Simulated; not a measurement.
```xyz
16
Lattice="7.6980 0.0000 0.0000 0.0000 7.6980 0.0000 0.0000 0.0000 7.6980" Properties=species:S:1:pos:R:3 pbc="T T T"
Sn    0.0000    0.0000    0.0000
Sn    3.8490    3.8490    0.0000
Sn    3.8490    0.0000    3.8490
Sn    0.0000    3.8490    3.8490
Sn    1.9245    1.9245    1.9245
Sn    5.7735    5.7735    1.9245
Sn    5.7735    1.9245    5.7735
Sn    1.9245    5.7735    5.7735
Sn    5.7735    1.9245    1.9245
Sn    1.9245    5.7735    1.9245
Sn    1.9245    1.9245    5.7735
Sn    5.7735    5.7735    5.7735
Bi    3.8490    0.0000    0.0000
Bi    0.0000    3.8490    0.0000
Bi    0.0000    0.0000    3.8490
Bi    3.8490    3.8490    3.8490
```

Space group Fm-3m; the calculation finds a residual pressure of about −4 GPa at this fixed cell. The cell comes from a database of computed structures, not from a measurement.

Computed with an electronic-structure code, DFT LDA, scalar-relativistic, plane waves, PAW.

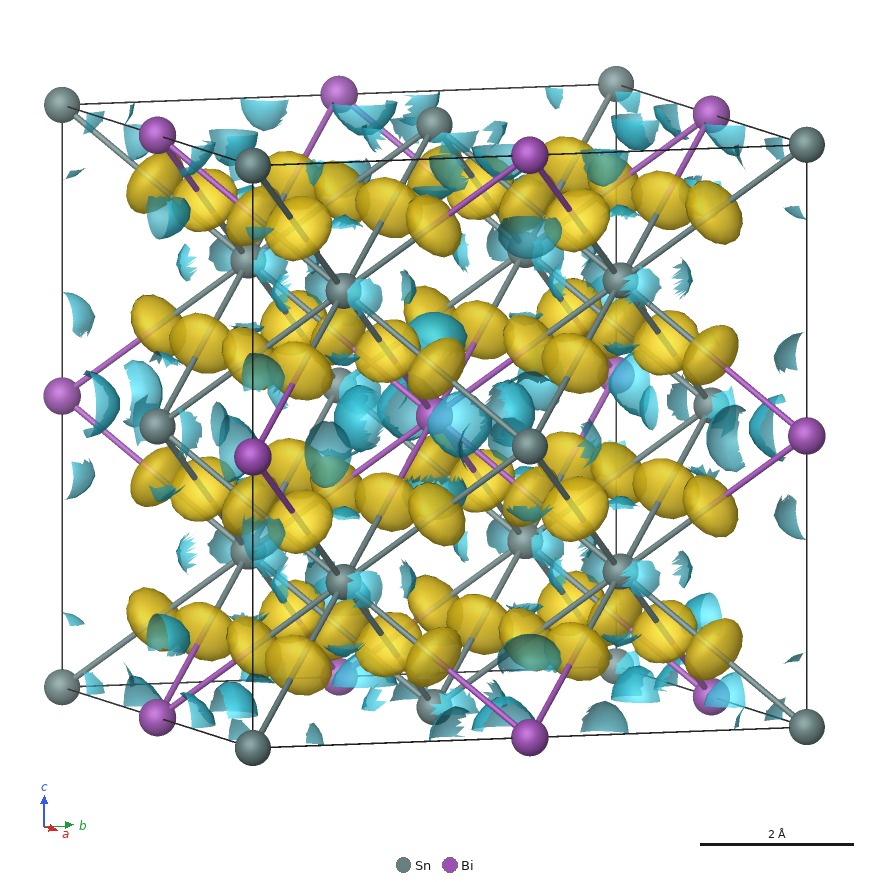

Sn₃Bi. Deformation density (self-consistent density less superposed neutral spherical atoms): yellow surfaces at +0.01 and cyan ones at −0.01 e/Å³, in the conventional cell seen slightly off an axis (the regions close to the nuclei are left out). Cores are masked to 0.9 Å (Sn) and 0.9 Å (Bi).

In a PAW calculation such maps are meaningful between the atoms, not at the nuclei.

Read the map: where is density gained and where lost?

Answer. Sn–Sn (3.33 Å): Δρ is +0.014 e/Å³ at the midpoint.
- Bi–Sn (3.33 Å): Δρ is +0.015 e/Å³ at the midpoint.
- Over the whole cell, outside the masked cores, the largest gain, 0.015 e/Å³, lies 1.6 Å from a tin nucleus and 1.8 Å from a bismuth one, and the largest loss, 0.014 e/Å³, lies 1.0 Å from a bismuth nucleus.
- In all about 0.07 e an atom is rearranged against the free atoms.

Run time: the run behind this (4 atoms in its input) took 22 s on one thread of Arm Neoverse V2, with a peak memory of 0.4 GiB. Launch command: `dft run input.yaml --threads 1 --pin off --max-ram 2560MiB --backend cpu --events-out ev --progress --plain --runs-dir out`. The host was shared with other jobs. The program was a development build.
